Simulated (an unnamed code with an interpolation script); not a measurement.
# What G₀W₀ does to the density of states of Rb₂KScF₆

Rb₂KScF₆ in the cubic space group Fm3̄m; a = 9.019 Å. LDA levels and G₀W₀ quasiparticle levels, both computed with an electronic-structure code and interpolated to a dense mesh through Wannier functions; each level is drawn as a Gaussian (σ = 0.21 eV), and only the bands next to the gap are shown, the empty ones as far up as the interpolation can be trusted.

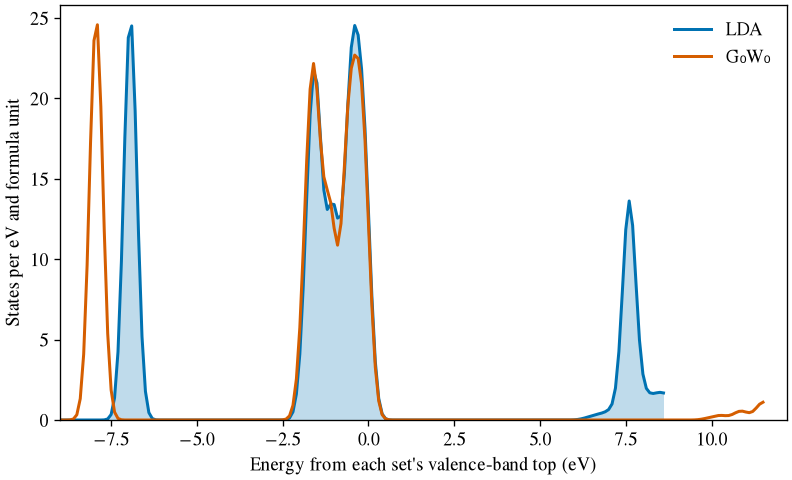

The quasiparticle correction widens the gap from 6.23 to 9.82 eV. Basis and mesh are finite, so the G₀W₀ gap isn't fully converged. It also depends on the LDA levels that it starts from.

Measured cost of this study's runs, whether or not they are used above (LDA, KRb2ScF6, 10 atoms, k-mesh 4×4×4, cutoff 420 eV), all on 1 × NVIDIA H100 80GB HBM3 (shared by up to 6 runs) with 2 threads of AMD EPYC 7R13 (Zen 3), shared host:

| run | empty bands | screening cutoff | frequencies | wall time |
| --- | --- | --- | --- | --- |
| SCF and Wannier overlaps | – | – | – | 35 s |
| G0W0 | 765 | 150 eV | contour deformation | 2.3 min |
